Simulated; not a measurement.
**Geometry relaxation, with input and output: IrPd₂Si₂ (part 1 of 3)**

- system: IrPd₂Si₂ (10 atoms in the cell)
- method: DFT PBE, scalar-relativistic, plane waves, PAW, no spin polarisation

The structure was made by a generator, so it may or may not be a known phase.

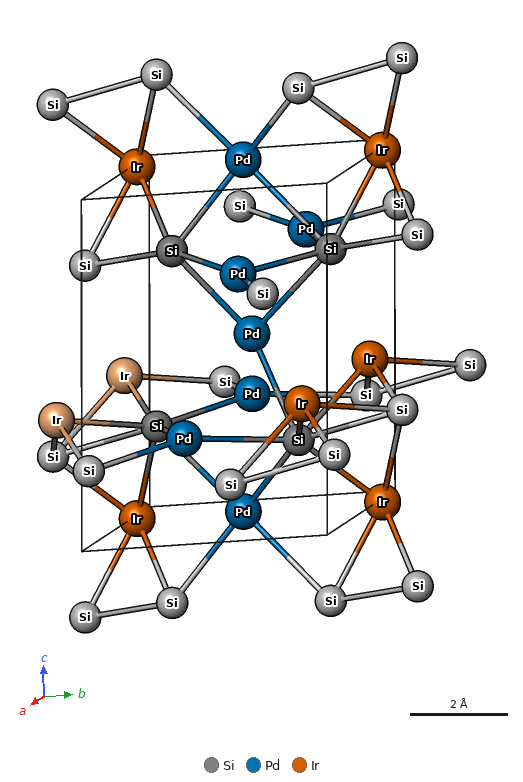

The starting structure (ball-and-stick view of the cell of the calculation, seen slightly off an axis; neighbours outside the cell are drawn fainter). An atom can appear more than once, as a periodic image.

Results in brief:

| quantity | value |
| --- | --- |
| outcome | converged |
| space group (tolerance 0.01 Å) | P1 (1) → Pm (6) |
| electrons treated | 122 |
| free energy | −54310.2853 eV |
| Fermi energy | 16.573 eV |
| gap on the k-point mesh | none (metallic) |
| pressure | 0.14 GPa |
| final volume | 150.97 Å³ |
| largest force (length of the vector) at the end | 0.014 eV/Å |
| final cell | a = 3.627 Å, b = 5.691 Å, c = 7.314 Å, α = 90.40°, β = 90.00°, γ = 90.00° |
| hardware | 1 thread of Intel Xeon @ 2.70GHz, 189 GiB of memory available, shared host |
| wall time | 14 min |
| peak memory | 0.64 GiB |

Notes:

Spin–orbit coupling is left out, which matters for Ir.

Input:
```yaml
crystal:
  lattice:
    - [3.8501509108, 0.0, 0.0]
    - [0.1714697407, 5.6332043559, 0.0]
    - [0.0117567751, 1.2738189546, 7.4683001695]
  atoms:
    - { symbol: Si, position: [0.5878923014, 0.2546590098, 0.7896662604] }
    - { symbol: Si, position: [0.4709049128, 0.1597274087, 0.2807614673] }
    - { symbol: Si, position: [0.4382567426, 0.8592732231, 0.7480515038] }
    - { symbol: Si, position: [0.5283483258, 0.7531946229, 0.2217889511] }
    - { symbol: Pd, position: [0.4504790899, 0.5422023042, 0.5240050838] }
    - { symbol: Pd, position: [0.4133589628, 0.496662937, 0.0158937655] }
    - { symbol: Pd, position: [0.9443555447, 0.6223479851, 0.752441404] }
    - { symbol: Pd, position: [0.9529462809, 0.4051696217, 0.2961924439] }
    - { symbol: Ir, position: [0.2296824642, 0.0131362559, 0.9951898326] }
    - { symbol: Ir, position: [0.9837753748, 0.8936266317, 0.3760092875] }
basis:
  ecutwfc: 420
kpoints:
  mp_grid: { grid: [4, 4, 4] }
hamiltonian:
  xc: pbe
scf:
  occupations: { method: gaussian, width: 0.1 }
  lower_state_search: "off"
output:
  forces: true
  stress: true
  eigenvalues: true
relax:
  adjacent_minimum: "off"
  f_tol: 0.04
  max_steps: 70
  cell: { stress_tol: 0.4 }
```

Run as:
```bash
dft run input.yaml --threads 1 --pin off --max-ram 2560MiB --backend cpu --events-out ev --progress --plain --runs-dir out
```

The program's output:
```
Engine: dft, x86_64-unknown-linux-gnu
Pseudopotentials: kind: paw
Pseudopotential: Si, paw, valence charge 4, recommended cutoff 420 eV (normal), Si.paw
Pseudopotential: Pd, paw, valence charge 18, recommended cutoff 420 eV (normal), Pd.paw
Pseudopotential: Ir, paw, valence charge 17, recommended cutoff 420 eV (normal), Ir.paw
Functional definition: PBE
  parameter kappa = 0.804
  parameter beta = 0.06672455060314922
  exchange = pbe_x(kappa = kappa, mu = beta*pi^2/3)
  correlation = pbe_c(beta = beta)
Crystal: 10 atoms, lattice volume = 161.978 Å³
Basis set: ecut = 420 eV, 3183 PW (Γ), exchange–correlation on 54×80×108 points (8 copies of the dense FFT grid, shifted against one another)
Bands: 74, of which v1, the nominal top of the filled ones, is band 61 counted from 1 (60 counted from 0)
Symmetry: 1 space group operations
Space group: P1 (ITA 1), of the structure as read, at distance tolerance 5.5e-5 Å
k-points: 36 of 64 (time reversal used)
Non-local potential: Si, projectors of the file, l = 0: 2, l = 1: 2, l = 2: 2
Non-local potential: Pd, projectors of the file, l = 0: 2, l = 1: 2, l = 2: 2, l = 3: 1
Non-local potential: Ir, projectors of the file, l = 0: 3, l = 1: 2, l = 2: 2, l = 3: 1
PAW form: soft (Blöchl's): semilocal exchange-correlation on the pseudo side does not see the compensation charge
PAW one-centre angular grid: Si, 110 points (default); XC on 64 Gauss nodes
PAW one-centre angular grid: Pd, 590 points (default); XC on 64 Gauss nodes
PAW one-centre angular grid: Ir, 590 points (default); XC on 64 Gauss nodes
Initial density: superposition of atomic densities (neutral atoms: chi_scale 0, normalization atom), corrected by the library's trained network
Initial wavefunctions: pseudopotential atomic-orbital guess
Functional: x = pbe(κ = 0.804, μ = 0.2195149727645171), c = pbe(β = 0.06672455060314922)
SCF iter   1: F=—  HF=-54307.282178 eV  |F-HF|=—  |Δ(HF+E_count)|=         —  Δρ=6.62e-3  dr2=6.98e-2  ethr=1.77e-3  ⟨swp⟩=5.4  Hψ=10047  notcnv=0  defer=48
preconditioner: auto → Kerker (q_TF=auto, 2.602 Å⁻¹)  [metal: Δε(μ)=0.037 eV  Ē_g=7.265 eV  σ=0.100 eV  W_gap=0.20  n_scr=52 (ndim 8)  ℏωp=25.1 eV  f_vac=0.006  D(μ)=2.22/eV (n_scr^D=8)]
SCF iter   2: F=—  HF=-54307.279459 eV  |F-HF|=—  |Δ(HF+E_count)|=   2.72e-3  Δρ=3.56e-3  dr2=2.35e-2  ethr=5.72e-5  ⟨swp⟩=1.1  Hψ=3100  notcnv=0  defer=50
SCF iter   3: F=—  HF=-54307.277634 eV  |F-HF|=—  |Δ(HF+E_count)|=   1.83e-3  Δρ=6.39e-4  dr2=1.29e-3  ethr=1.92e-5  ⟨swp⟩=2.7  Hψ=3694  notcnv=0  defer=50
SCF iter   4: F=—  HF=-54307.277465 eV  |F-HF|=—  |Δ(HF+E_count)|=   1.68e-4  Δρ=2.20e-4  dr2=1.95e-4  ethr=1.06e-6  ⟨swp⟩=2.2  Hψ=3829  notcnv=0  defer=50
SCF iter   5: F=—  HF=-54307.277431 eV  |F-HF|=—  |Δ(HF+E_count)|=   3.39e-5  Δρ=6.76e-5  dr2=1.55e-5  ethr=1.60e-7  ⟨swp⟩=2.1  Hψ=3806  notcnv=0  defer=50
SCF iter   6: F=—  HF=-54307.277451 eV  |F-HF|=—  |Δ(HF+E_count)|=   1.96e-5  Δρ=2.39e-5  dr2=1.92e-6  ethr=1.27e-8  ⟨swp⟩=2.9  Hψ=3856  notcnv=0  defer=50
SCF iter   7: F=—  HF=-54307.277451 eV  |F-HF|=—  |Δ(HF+E_count)|=   1.29e-7  Δρ=7.46e-6  dr2=2.62e-7  ethr=1.58e-9  ⟨swp⟩=2.5  Hψ=3794  notcnv=0  defer=50
SCF iter   8: F=-54307.277451 eV  HF=-54307.277451 eV  |F-HF|=3.50e-8  |Δ(HF+E_count)|=   1.14e-8  Δρ=3.44e-6  dr2=4.96e-8  ethr=8.20e-11  ⟨swp⟩=10.3  Hψ=11040  notcnv=0
SCF 1 converged in 8 iterations: F = -54307.277451 eV  dr2 = 4.96e-8
  greatest PAW one-centre occupation: 1.000 electrons in one spin orbital (limit 2), on the Ir atom at site 9 (counted from 0), in its partial waves of l = 0
relax step   1: F+E_penalty+E_count = -54307.27745084 eV  Δ(F+E_penalty+E_count) = +0.000e0 eV  max|allowed force component| = 7.269e-1 eV/Å  Δτ_max = 0.0000 Å  P = +1.641 GPa  Ω = 161.978 Å³  (8 SCF iters, dr2 threshold 1.00e-7 eV, accepted)
Crystal: 10 atoms, lattice volume = 161.661 Å³
Basis set: ecut = 420 eV, 3157 PW (Γ), exchange–correlation on 54×80×108 points (8 copies of the dense FFT grid, shifted against one another)
Initial density: handed on by an earlier stage of this run
Initial wavefunctions: those handed on with the density
iter 1 solved again at ethr=9.08e-5 eV; its pass at ethr=3.10e-3 eV (dr2=1.11e-1 eV) is discarded
SCF iter   1: F=—  HF=-54307.549274 eV  |F-HF|=—  |Δ(HF+E_count)|=         —  Δρ=8.76e-3  dr2=1.11e-1  ethr=9.08e-5  ⟨swp⟩=1.9  Hψ=11653  notcnv=0
preconditioner: auto → Kerker (q_TF=auto, 2.603 Å⁻¹)  [metal: Δε(μ)=0.047 eV  Ē_g=7.214 eV  σ=0.100 eV  W_gap=0.26  n_scr=52 (ndim 8)  ℏωp=25.1 eV  f_vac=0.005  D(μ)=2.15/eV (n_scr^D=8)]
SCF iter   2: F=—  HF=-54307.529614 eV  |F-HF|=—  |Δ(HF+E_count)|=   1.97e-2  Δρ=5.02e-3  dr2=4.16e-2  ethr=9.08e-5  ⟨swp⟩=1.0  Hψ=2664  notcnv=0
SCF iter   3: F=—  HF=-54307.519522 eV  |F-HF|=—  |Δ(HF+E_count)|=   1.01e-2  Δρ=6.68e-4  dr2=7.64e-4  ethr=3.41e-5  ⟨swp⟩=2.5  Hψ=3952  notcnv=0
SCF iter   4: F=—  HF=-54307.519435 eV  |F-HF|=—  |Δ(HF+E_count)|=   8.72e-5  Δρ=2.22e-4  dr2=1.35e-4  ethr=6.27e-7  ⟨swp⟩=2.0  Hψ=4550  notcnv=0
SCF iter   5: F=—  HF=-54307.519420 eV  |F-HF|=—  |Δ(HF+E_count)|=   1.49e-5  Δρ=7.64e-5  dr2=1.72e-5  ethr=1.10e-7  ⟨swp⟩=2.8  Hψ=4589  notcnv=0
SCF iter   6: F=—  HF=-54307.519419 eV  |F-HF|=—  |Δ(HF+E_count)|=   1.01e-6  Δρ=3.35e-5  dr2=2.42e-6  ethr=1.41e-8  ⟨swp⟩=2.0  Hψ=3667  notcnv=0
SCF iter   7: F=-54307.519418 eV  HF=-54307.519418 eV  |F-HF|=6.30e-8  |Δ(HF+E_count)|=   1.45e-7  Δρ=9.98e-6  dr2=2.80e-7  ethr=8.20e-10  ⟨swp⟩=6.1  Hψ=10417  notcnv=0
SCF 2 converged in 7 iterations: F = -54307.519418 eV  dr2 = 2.80e-7
relax step   2: F+E_penalty+E_count = -54307.51941839 eV  Δ(F+E_penalty+E_count) = -2.420e-1 eV  max|allowed force component| = 7.741e-1 eV/Å  Δτ_max = 0.1321 Å  P = +0.151 GPa  Ω = 161.661 Å³  energy of the carried Pulay correction = +1.067e-4 eV  (7 SCF iters, dr2 threshold 1.00e-6 eV, accepted)
[... from here on the SCF iterations and repeated set-up lines of each step are left out, up to the last step ...]
SCF 3 converged in 7 iterations: F = -54307.841048 eV  dr2 = 4.56e-7
relax step   3: F+E_penalty+E_count = -54307.84104782 eV  Δ(F+E_penalty+E_count) = -3.216e-1 eV  max|allowed force component| = 7.521e-1 eV/Å  Δτ_max = 0.1955 Å  P = -0.660 GPa  Ω = 160.241 Å³  energy of the carried Pulay correction = +5.881e-4 eV  (7 SCF iters, dr2 threshold 1.00e-6 eV, accepted)
SCF 4 converged in 7 iterations: F = -54308.248763 eV  dr2 = 7.78e-7
relax step   4: F+E_penalty+E_count = -54308.24876276 eV  Δ(F+E_penalty+E_count) = -4.077e-1 eV  max|allowed force component| = 6.703e-1 eV/Å  Δτ_max = 0.2000 Å  P = -0.676 GPa  Ω = 158.075 Å³  energy of the carried Pulay correction = +1.331e-3 eV  (7 SCF iters, dr2 threshold 1.00e-6 eV, accepted)
SCF 5 converged in 7 iterations: F = -54308.675131 eV  dr2 = 6.27e-7
relax step   5: F+E_penalty+E_count = -54308.67513114 eV  Δ(F+E_penalty+E_count) = -4.264e-1 eV  max|allowed force component| = 5.596e-1 eV/Å  Δτ_max = 0.1951 Å  P = -0.545 GPa  Ω = 156.307 Å³  energy of the carried Pulay correction = +1.944e-3 eV  (7 SCF iters, dr2 threshold 1.00e-6 eV, accepted)
SCF 6 converged in 7 iterations: F = -54309.031045 eV  dr2 = 7.65e-7
relax step   6: F+E_penalty+E_count = -54309.03104545 eV  Δ(F+E_penalty+E_count) = -3.559e-1 eV  max|allowed force component| = 6.524e-1 eV/Å  Δτ_max = 0.1951 Å  P = +0.311 GPa  Ω = 154.524 Å³  energy of the carried Pulay correction = +2.570e-3 eV  (7 SCF iters, dr2 threshold 1.00e-6 eV, accepted)
SCF 7 converged in 8 iterations: F = -54309.398041 eV  dr2 = 5.20e-8
relax step   7: F+E_penalty+E_count = -54309.39804143 eV  Δ(F+E_penalty+E_count) = -3.670e-1 eV  max|allowed force component| = 3.636e-1 eV/Å  Δτ_max = 0.2000 Å  P = +0.449 GPa  Ω = 153.610 Å³  energy of the carried Pulay correction = +2.893e-3 eV  (8 SCF iters, dr2 threshold 1.00e-6 eV, accepted)
SCF 8 converged in 7 iterations: F = -54309.488250 eV  dr2 = 7.41e-7
relax step   8: F+E_penalty+E_count = -54309.48825005 eV  Δ(F+E_penalty+E_count) = -9.021e-2 eV  max|allowed force component| = 3.643e-1 eV/Å  Δτ_max = 0.2000 Å  P = +0.198 GPa  Ω = 152.334 Å³  energy of the carried Pulay correction = +3.348e-3 eV  (7 SCF iters, dr2 threshold 1.00e-6 eV, accepted)
SCF 9 converged in 6 iterations: F = -54309.505463 eV  dr2 = 5.70e-7
relax step   9: F+E_penalty+E_count = -54309.50546298 eV  Δ(F+E_penalty+E_count) = -1.721e-2 eV  max|allowed force component| = 2.531e-1 eV/Å  Δτ_max = 0.0461 Å  P = -0.283 GPa  Ω = 152.882 Å³  energy of the carried Pulay correction = +3.152e-3 eV  (6 SCF iters, dr2 threshold 1.00e-6 eV, accepted)
SCF 10 converged in 7 iterations: F = -54309.554278 eV  dr2 = 3.18e-7
relax step  10: F+E_penalty+E_count = -54309.55427765 eV  Δ(F+E_penalty+E_count) = -4.881e-2 eV  max|allowed force component| = 1.300e-1 eV/Å  Δτ_max = 0.1818 Å  P = +1.179 GPa  Ω = 150.229 Å³  energy of the carried Pulay correction = +4.106e-3 eV  (7 SCF iters, dr2 threshold 1.00e-6 eV, accepted)
SCF 11 converged in 7 iterations: F = -54309.668313 eV  dr2 = 6.86e-7
relax step  11: F+E_penalty+E_count = -54309.66831262 eV  Δ(F+E_penalty+E_count) = -1.140e-1 eV  max|allowed force component| = 4.205e-1 eV/Å  Δτ_max = 0.1954 Å  P = +0.873 GPa  Ω = 149.835 Å³  energy of the carried Pulay correction = +4.249e-3 eV  (7 SCF iters, dr2 threshold 1.00e-6 eV, accepted)
SCF 12 converged in 8 iterations: F = -54309.608629 eV  dr2 = 4.74e-8
relax step  12: F+E_penalty+E_count = -54309.60862882 eV  Δ(F+E_penalty+E_count) = +5.968e-2 eV  max|allowed force component| = 1.971e0 eV/Å  Δτ_max = 0.1893 Å  P = +2.282 GPa  Ω = 150.179 Å³  energy of the carried Pulay correction = +4.125e-3 eV  (8 SCF iters, dr2 threshold 1.00e-6 eV, rejected (line search))
SCF 13 converged in 9 iterations: F = -54309.821144 eV  dr2 = 1.39e-9
relax step  13: F+E_penalty+E_count = -54309.82114376 eV  Δ(F+E_penalty+E_count) = -1.528e-1 eV  max|allowed force component| = 2.705e-1 eV/Å  Δτ_max = 0.0964 Å  P = +0.788 GPa  Ω = 150.189 Å³  energy of the carried Pulay correction = +4.121e-3 eV  (9 SCF iters, accepted)
SCF 14 converged in 7 iterations: F = -54309.968781 eV  dr2 = 3.05e-7
relax step  14: F+E_penalty+E_count = -54309.96878101 eV  Δ(F+E_penalty+E_count) = -1.476e-1 eV  max|allowed force component| = 2.442e-1 eV/Å  Δτ_max = 0.0866 Å  P = +0.710 GPa  Ω = 150.537 Å³  energy of the carried Pulay correction = +3.995e-3 eV  (7 SCF iters, dr2 threshold 1.00e-6 eV, accepted)
SCF 15 converged in 7 iterations: F = -54310.153546 eV  dr2 = 8.27e-7
relax step  15: F+E_penalty+E_count = -54310.15354563 eV  Δ(F+E_penalty+E_count) = -1.848e-1 eV  max|allowed force component| = 3.165e-1 eV/Å  Δτ_max = 0.1500 Å  P = +0.823 GPa  Ω = 150.575 Å³  energy of the carried Pulay correction = +3.981e-3 eV  (7 SCF iters, dr2 threshold 1.00e-6 eV, accepted)
SCF 16 converged in 8 iterations: F = -54310.263634 eV  dr2 = 6.23e-8
relax step  16: F+E_penalty+E_count = -54310.26363387 eV  Δ(F+E_penalty+E_count) = -1.101e-1 eV  max|allowed force component| = 2.336e-1 eV/Å  Δτ_max = 0.1539 Å  P = -1.382 GPa  Ω = 152.175 Å³  energy of the carried Pulay correction = +3.405e-3 eV  (8 SCF iters, dr2 threshold 1.00e-6 eV, accepted)
SCF 17 converged in 8 iterations: F = -54309.807444 eV  dr2 = 1.88e-7
relax step  17: F+E_penalty+E_count = -54309.80744387 eV  Δ(F+E_penalty+E_count) = +4.562e-1 eV  max|allowed force component| = 1.656e0 eV/Å  Δτ_max = 0.1953 Å  P = +3.513 GPa  Ω = 150.011 Å³  energy of the carried Pulay correction = +4.186e-3 eV  (8 SCF iters, dr2 threshold 1.00e-6 eV, rejected (line search))
SCF 18 converged in 10 iterations: F = -54310.283300 eV  dr2 = 2.43e-9
relax step  18: F+E_penalty+E_count = -54310.28330012 eV  Δ(F+E_penalty+E_count) = -1.967e-2 eV  max|allowed force component| = 1.020e-1 eV/Å  Δτ_max = 0.0347 Å  P = +0.117 GPa  Ω = 150.892 Å³  energy of the carried Pulay correction = +3.866e-3 eV  (10 SCF iters, accepted)
SCF 19 converged in 6 iterations: F = -54310.286182 eV  dr2 = 1.08e-7
relax step  19: F+E_penalty+E_count = -54310.28618217 eV  Δ(F+E_penalty+E_count) = -2.882e-3 eV  max|allowed force component| = 1.457e-2 eV/Å  Δτ_max = 0.0194 Å  P = +0.080 GPa  Ω = 150.967 Å³  energy of the carried Pulay correction = +3.839e-3 eV  (6 SCF iters, dr2 threshold 6.50e-7 eV, accepted)
Basis set: ecut = 420 eV, 2945 PW (Γ), exchange–correlation on 50×80×100 points (8 copies of the dense FFT grid, shifted against one another)
Initial wavefunctions: pseudopotential atomic-orbital guess (no wavefunctions were taken with the density)
iter 1 solved again at ethr=1.69e-7 eV; its pass at ethr=3.10e-3 eV (dr2=2.07e-4 eV) is discarded
SCF iter   1: F=—  HF=-54310.284977 eV  |F-HF|=—  |Δ(HF+E_count)|=         —  Δρ=4.36e-4  dr2=2.75e-5  ethr=1.69e-7  ⟨swp⟩=3.1  Hψ=16896  notcnv=0
preconditioner: auto → Kerker (q_TF=auto, 2.633 Å⁻¹)  [metal: Δε(μ)=0.036 eV  Ē_g=7.635 eV  σ=0.100 eV  W_gap=0.20  n_scr=44 (ndim 8)  ℏωp=26.0 eV  f_vac=0.000  D(μ)=5.18/eV (n_scr^D=42)]
SCF iter   2: F=—  HF=-54310.285208 eV  |F-HF|=—  |Δ(HF+E_count)|=   2.31e-4  Δρ=2.21e-4  dr2=7.40e-6  ethr=2.25e-8  ⟨swp⟩=2.3  Hψ=4898  notcnv=0
SCF iter   3: F=—  HF=-54310.285302 eV  |F-HF|=—  |Δ(HF+E_count)|=   9.48e-5  Δρ=2.76e-5  dr2=1.91e-7  ethr=6.07e-9  ⟨swp⟩=2.6  Hψ=4814  notcnv=0
SCF iter   4: F=—  HF=-54310.285304 eV  |F-HF|=—  |Δ(HF+E_count)|=   1.16e-6  Δρ=3.00e-6  dr2=1.51e-8  ethr=1.57e-10  ⟨swp⟩=2.6  Hψ=4699  notcnv=0
iter 5 did not close the SCF: its close was put off for the readings that it lacked (scf_convergence_deferred on its scf_iter line)
SCF iter   5: F=-54310.285304 eV  HF=-54310.285304 eV  |F-HF|=2.26e-9  |Δ(HF+E_count)|=   1.53e-9  Δρ=6.34e-7  dr2=2.83e-9  ethr=1.23e-11  ⟨swp⟩=1.5  Hψ=3588  notcnv=0
SCF iter   6: F=-54310.285304 eV  HF=-54310.285304 eV  |F-HF|=2.18e-10  |Δ(HF+E_count)|=  3.35e-10  Δρ=2.18e-7  dr2=2.88e-10  ethr=2.32e-12  ⟨swp⟩=2.6  Hψ=7551  notcnv=0
SCF 20 converged in 6 iterations: F = -54310.285304 eV  dr2 = 2.88e-10
relax step  20: F+E_penalty+E_count = -54310.28530355 eV  Δ(F+E_penalty+E_count) = +8.786e-4 eV  max|allowed force component| = 1.376e-2 eV/Å  Δτ_max = 0.0000 Å  P = +0.138 GPa  Ω = 150.967 Å³  stress off target by 2.02e-1 GPa  SCF on the basis re-selected at this cell (its energy is not comparable with the rows above)  (6 SCF iters)
```
